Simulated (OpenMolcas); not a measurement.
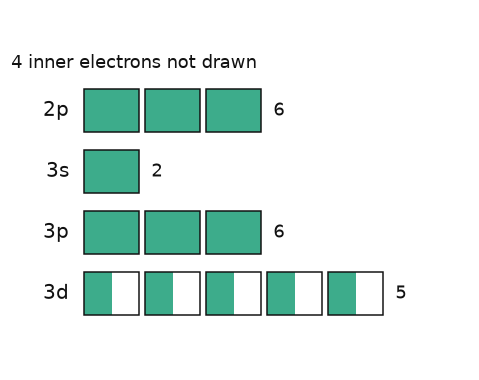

The outer shells of the leading configuration of the lowest level: a box for each of the 2l + 1 orbitals, shaded by the share of the shell that is filled, with the electron count at the right.

Fe³⁺: multiconfigurational calculation (part 1 of 2)

Fe³⁺, among 6 point charges of −2 e at 1.95 Å, trigonal prism (D3h), axial distortion 1.08, whose field is part of the energies. Computed at this level: state-averaged CASSCF, active space 5 electrons in the shell 3d, basis ANO-RCC-VDZP, DKH2 scalar Hamiltonian, spin-orbit coupling by RASSI with atomic mean-field integrals (OpenMolcas).

### Input file
```
&GATEWAY
Coord
1

Fe 0.0 0.0 0.0
Basis=ANO-RCC-VDZP
Group=NoSym
NoMove
AngMom=0.0 0.0 0.0
AMFI
XField
6 Angstrom 0
1.557913 0.000000 1.172778 -2.000000
-0.778956 1.349192 1.172778 -2.000000
-0.778956 -1.349192 1.172778 -2.000000
1.557913 0.000000 -1.172778 -2.000000
-0.778956 1.349192 -1.172778 -2.000000
-0.778956 -1.349192 -1.172778 -2.000000
&SEWARD
&RASSCF
FileOrb=start.orb
Symmetry=1
Spin=6
nActEl=5 0 0
Inactive=9
Ras2=5
CIRoot=1 1 1
SDav=1
CIMx=300
Iter=120 100
PrWF=0.3
OrbListing=Nothing
MaxOrb=0
>>> COPY $Project.JobIph JOB001
&RASSCF
FileOrb=start.orb
Symmetry=1
Spin=4
nActEl=5 0 0
Inactive=9
Ras2=5
CIRoot=24 24 1
SDav=24
CIMx=300
Iter=120 100
PrWF=0.3
OrbListing=Nothing
MaxOrb=0
>>> COPY $Project.JobIph JOB002
&RASSCF
FileOrb=start.orb
Symmetry=1
Spin=2
nActEl=5 0 0
Inactive=9
Ras2=5
CIRoot=75 75 1
SDav=75
CIMx=300
Iter=120 100
PrWF=0.3
OrbListing=Nothing
MaxOrb=0
>>> COPY $Project.JobIph JOB003
&RASSI
NrOfJobIphs=3 1 24 75
1
1 2 3 4 5 6 7 8 9 10 11 12 13 14 15 16 17 18 19 20 21 22 23 24
1 2 3 4 5 6 7 8 9 10 11 12 13 14 15 16 17 18 19 20 21 22 23 24 25 26 27
28 29 30 31 32 33 34 35 36 37 38 39 40 41 42 43 44 45 46 47 48 49 50 51
52 53 54 55 56 57 58 59 60 61 62 63 64 65 66 67 68 69 70 71 72 73 74 75
IphNames
JOB001
JOB002
JOB003
EJob
SpinOrbit
DIPRint=1.0
SOCoupling=1000.0
Subsets=2
Property=9
'ANGMOM' 1 'ANGMOM' 2 'ANGMOM' 3 'MLTPL  1' 1 'MLTPL  1' 2 'MLTPL  1' 3
'AMFI' 1 'AMFI' 2 'AMFI' 3
SOProperty=3
'ANGMOM' 1 'ANGMOM' 2 'ANGMOM' 3
```

The file start.orb holds starting orbitals from an earlier step. A driver script formed the levels outside the program, from RASSI's spin-orbit matrix and the active-space energies, averaged over the components of each term or state.

Hardware: 1 thread of Arm Neoverse V1, 24 GiB of memory available, shared host.

Launched with:
```bash
OMP_NUM_THREADS=1 MOLCAS_MEM=1689 MOLCAS_PROJECT=a pymolcas a.inp > a.log  # once for each step of the input, in one work folder
```

### Log (extracts)
```
--- SEWARD ---
Basis set label: FE.ANO-RCC...5S4P2D1F.

      Electronic valence basis set:
      ------------------
      Associated Effective Charge  26.000000 au
      Associated Actual Charge     26.000000 au
      Nuclear Model: Point charge

      Shell  nPrim  nBasis  Cartesian Spherical Contaminant
         s      21       5        X
         p      15       4        X
         d      10       2                 X
         f       6       1                 X
                  Relativistic Douglas-Kroll-Hess integrals:
                    - DKH order of Hamiltonian: 2
                    - DKH order of Properties : 0
                  Atomic mean-field integrals
--- RASSCF ---
Wave function specifications:
      -----------------------------

      Number of closed shell electrons          18
      Number of electrons in active shells       5
      Max number of holes in RAS1 space          0
      Max nr of electrons in RAS3 space          0
      Number of inactive orbitals                9
      Number of active orbitals                  5
      Number of secondary orbitals              20
      Spin quantum number                      2.5
      State symmetry                             1
Orbital specifications:
      -----------------------

      Symmetry species                           1
                                                 a
      Frozen orbitals                            0
      Inactive orbitals                          9
      Active orbitals                            5
      RAS1 orbitals                              0
      RAS2 orbitals                              5
      RAS3 orbitals                              0
      Secondary orbitals                        20
      Deleted orbitals                           0
      Number of basis functions                 34
      Number of CSFs                             1
      Number of root(s) required                 1
      Iter CI   SX   CI       RASSCF       Energy    max ROT     max BLB   max BLB  Level Ln srch  Step   QN
          iter iter root      energy       change     param      element    value   shift minimum  type update
 Nr of preliminary CI iterations:   1
      Total energies have been shifted. Add                -1000.00 au
        1   1    8    1  -278.97192477    0.00E+00   1.74E-01*   9  22 1 -3.86E-01*  0.20   0.00    SX    NO
        2   1    8    1  -279.22677944   -2.55E-01* -3.53E-02    7  20 1  2.49E-01*  0.55   0.00    SX    NO
        3   1    8    1  -279.24959587   -2.28E-02* -1.61E-02    9  22 1 -3.77E-02*  0.44   0.00    SX    NO
        4   1    8    1  -279.25140758   -1.81E-03* -4.22E-03    7  20 1  2.20E-02*  0.48   0.00    SX    NO
        5   1    7    1  -279.25161871   -2.11E-04* -1.26E-03    9  22 1 -5.39E-03*  0.46   0.77    QN   YES
        6   1    6    1  -279.25164436   -2.56E-05*  1.62E-04    7  14 1  2.66E-04*  0.47   1.04    QN   YES
        7   1    6    1  -279.25164472   -3.63E-07*  7.46E-05    7  14 1  1.12E-04*  0.47   1.37    QN   YES
        8   1    4    1  -279.25164476   -3.88E-08* -7.78E-06    7  14 1  1.96E-05   0.47   1.05    QN   YES
        9   1    3    1  -279.25164476   -6.91E-10   3.07E-06    7  14 1  5.88E-06   0.47   1.41    QN   YES
      Convergence after  9 iterations
       10   1    3    1  -279.25164476   -8.16E-11   3.07E-06   14  20 1  4.12E-07   0.47   1.41    QN   YES
      Natural orbitals and occupation numbers for root  1
      sym 1:   1.000000   1.000000   1.000000   1.000000   1.000000
::    RASSCF root number  1 Total energy:  -1279.25164476
--- RASSCF ---
Wave function specifications:
      -----------------------------

      Number of closed shell electrons          18
      Number of electrons in active shells       5
      Max number of holes in RAS1 space          0
      Max nr of electrons in RAS3 space          0
      Number of inactive orbitals                9
      Number of active orbitals                  5
      Number of secondary orbitals              20
      Spin quantum number                      1.5
      State symmetry                             1
Orbital specifications:
      -----------------------

      Symmetry species                           1
                                                 a
      Frozen orbitals                            0
      Inactive orbitals                          9
      Active orbitals                            5
      RAS1 orbitals                              0
      RAS2 orbitals                              5
      RAS3 orbitals                              0
      Secondary orbitals                        20
      Deleted orbitals                           0
      Number of basis functions                 34
      Number of CSFs                            24
      Number of root(s) required                24
      Iter CI   SX   CI       RASSCF       Energy    max ROT     max BLB   max BLB  Level Ln srch  Step   QN
          iter iter root      energy       change     param      element    value   shift minimum  type update
 Nr of preliminary CI iterations:   1
      Total energies have been shifted. Add                -1000.00 au
        1   1    7    0  -279.03527090    0.00E+00   1.39E-02   11  24 1 -2.38E-02*  0.46   0.00    SX    NO
        2   1    7    0  -279.03672575   -1.45E-03*  1.81E-03    8  21 1 -1.97E-02*  0.44   0.00    SX    NO
        3   1    7    0  -279.03685442   -1.29E-04*  1.41E-03   14  27 1 -2.38E-03*  0.45   0.00    SX    NO
        4   1    6    0  -279.03686753   -1.31E-05* -2.72E-04    9  22 1 -1.95E-03*  0.44   0.00    SX    NO
        5   1    6    0  -279.03686896   -1.43E-06*  1.18E-04    7  20 1  3.54E-04*  0.44   0.78    QN   YES
        6   1    5    0  -279.03686915   -1.84E-07*  2.58E-05   14  27 1 -2.96E-05   0.44   1.09    QN   YES
        7   1    4    0  -279.03686915   -4.69E-09   7.31E-06    9  22 1 -1.02E-05   0.44   1.18    QN   YES
      Convergence after  7 iterations
        8   1    4    0  -279.03686915   -2.14E-10   7.31E-06   13  26 1  1.07E-06   0.44   1.18    QN   YES
      Natural orbitals and occupation numbers for root  1
      sym 1:   1.078230   0.440760   1.563692   0.921770   0.995548
      Natural orbitals and occupation numbers for root  2
      sym 1:   1.078231   0.921769   1.563692   0.440761   0.995548
      Natural orbitals and occupation numbers for root  3
      sym 1:   1.114217   0.885783   1.000000   0.885784   1.114216
::    RASSCF root number  1 Total energy:  -1279.08591394
::    RASSCF root number  2 Total energy:  -1279.08591394
::    RASSCF root number  3 Total energy:  -1279.08325739
::    RASSCF root number  4 Total energy:  -1279.08318749
::    RASSCF root number  5 Total energy:  -1279.08290985
::    RASSCF root number  6 Total energy:  -1279.08290985
::    RASSCF root number  7 Total energy:  -1279.08199171
::    RASSCF root number  8 Total energy:  -1279.08172610
::    RASSCF root number  9 Total energy:  -1279.08172610
::    RASSCF root number 10 Total energy:  -1279.05645671
::    RASSCF root number 11 Total energy:  -1279.05334606
::    RASSCF root number 12 Total energy:  -1279.05334604
::    RASSCF root number 13 Total energy:  -1279.04213883
::    RASSCF root number 14 Total energy:  -1279.04074286
::    RASSCF root number 15 Total energy:  -1279.04074284
::    RASSCF root number 16 Total energy:  -1279.04056431
::    RASSCF root number 17 Total energy:  -1279.04056431
::    RASSCF root number 18 Total energy:  -1278.96995220
::    RASSCF root number 19 Total energy:  -1278.96995220
::    RASSCF root number 20 Total energy:  -1278.96570837
::    RASSCF root number 21 Total energy:  -1278.96570258
::    RASSCF root number 22 Total energy:  -1278.96569692
::    RASSCF root number 23 Total energy:  -1278.96520454
::    RASSCF root number 24 Total energy:  -1278.96520453
--- RASSCF ---
Wave function specifications:
      -----------------------------

      Number of closed shell electrons          18
      Number of electrons in active shells       5
      Max number of holes in RAS1 space          0
      Max nr of electrons in RAS3 space          0
      Number of inactive orbitals                9
      Number of active orbitals                  5
      Number of secondary orbitals              20
      Spin quantum number                      0.5
      State symmetry                             1
Orbital specifications:
      -----------------------

      Symmetry species                           1
                                                 a
      Frozen orbitals                            0
      Inactive orbitals                          9
      Active orbitals                            5
      RAS1 orbitals                              0
      RAS2 orbitals                              5
      RAS3 orbitals                              0
      Secondary orbitals                        20
      Deleted orbitals                           0
      Number of basis functions                 34
      Number of CSFs                            75
      Number of root(s) required                75
      Iter CI   SX   CI       RASSCF       Energy    max ROT     max BLB   max BLB  Level Ln srch  Step   QN
          iter iter root      energy       change     param      element    value   shift minimum  type update
 Nr of preliminary CI iterations:   1
      Total energies have been shifted. Add                -1000.00 au
        1   1    7    0  -278.90896795    0.00E+00  -8.33E-03   10  23 1 -1.41E-02*  0.44   0.00    SX    NO
        2   1    7    0  -278.90949563   -5.28E-04*  1.12E-03    7  20 1 -1.22E-02*  0.43   0.00    SX    NO
        3   1    7    0  -278.90954466   -4.90E-05*  8.98E-04   10  23 1 -1.51E-03*  0.43   0.00    SX    NO
        4   1    6    0  -278.90954996   -5.30E-06* -1.82E-04    8  21 1 -1.27E-03*  0.43   0.00    SX    NO
        5   1    6    0  -278.90955058   -6.22E-07*  7.85E-05    7  20 1  2.60E-04*  0.43   0.77    QN   YES
        6   1    5    0  -278.90955067   -8.67E-08* -2.03E-05    9  22 1 -1.86E-05   0.43   1.07    QN   YES
        7   1    4    0  -278.90955067   -2.10E-09  -6.86E-06    9  22 1 -7.32E-06   0.43   1.23    QN   YES
      Convergence after  7 iterations
        8   1    4    0  -278.90955067   -1.30E-10  -6.86E-06   12  25 1  6.52E-07   0.43   1.23    QN   YES
      Natural orbitals and occupation numbers for root  1
      sym 1:   1.313862   0.636895   1.427953   0.636956   0.984335
      Natural orbitals and occupation numbers for root  2
      sym 1:   0.636895   0.636955   1.427954   0.984335   1.313861
      Natural orbitals and occupation numbers for root  3
      sym 1:   1.097978   0.772944   1.258155   0.772946   1.097978
::    RASSCF root number  1 Total energy:  -1279.01424125
::    RASSCF root number  2 Total energy:  -1279.01424125
::    RASSCF root number  3 Total energy:  -1279.01331403
::    RASSCF root number  4 Total energy:  -1279.01322389
::    RASSCF root number  5 Total energy:  -1279.01251237
::    RASSCF root number  6 Total energy:  -1279.01251237
::    RASSCF root number  7 Total energy:  -1279.01184627
::    RASSCF root number  8 Total energy:  -1279.01184626
::    RASSCF root number  9 Total energy:  -1279.01076358
::    RASSCF root number 10 Total energy:  -1279.01076358
::    RASSCF root number 11 Total energy:  -1279.01038506
::    RASSCF root number 12 Total energy:  -1279.00974616
::    RASSCF root number 13 Total energy:  -1279.00974609
::    RASSCF root number 14 Total energy:  -1278.98453729
::    RASSCF root number 15 Total energy:  -1278.98453727
::    RASSCF root number 16 Total energy:  -1278.98401860
::    RASSCF root number 17 Total energy:  -1278.98401860
::    RASSCF root number 18 Total energy:  -1278.97699391
::    RASSCF root number 19 Total energy:  -1278.97466730
::    RASSCF root number 20 Total energy:  -1278.97453177
::    RASSCF root number 21 Total energy:  -1278.97295536
::    RASSCF root number 22 Total energy:  -1278.96950214
::    RASSCF root number 23 Total energy:  -1278.96950214
::    RASSCF root number 24 Total energy:  -1278.96833165
::    RASSCF root number 25 Total energy:  -1278.96833165
::    RASSCF root number 26 Total energy:  -1278.95629017
::    RASSCF root number 27 Total energy:  -1278.95623179
::    RASSCF root number 28 Total energy:  -1278.95617330
::    RASSCF root number 29 Total energy:  -1278.95559556
::    RASSCF root number 30 Total energy:  -1278.95559556
```

(Continued in part 2.) Outcome of the run: converged.

Run time: the OpenMolcas run behind this took 25 s (wall time) on one thread of Arm Neoverse V1. The machine was shared, so the time is rough.
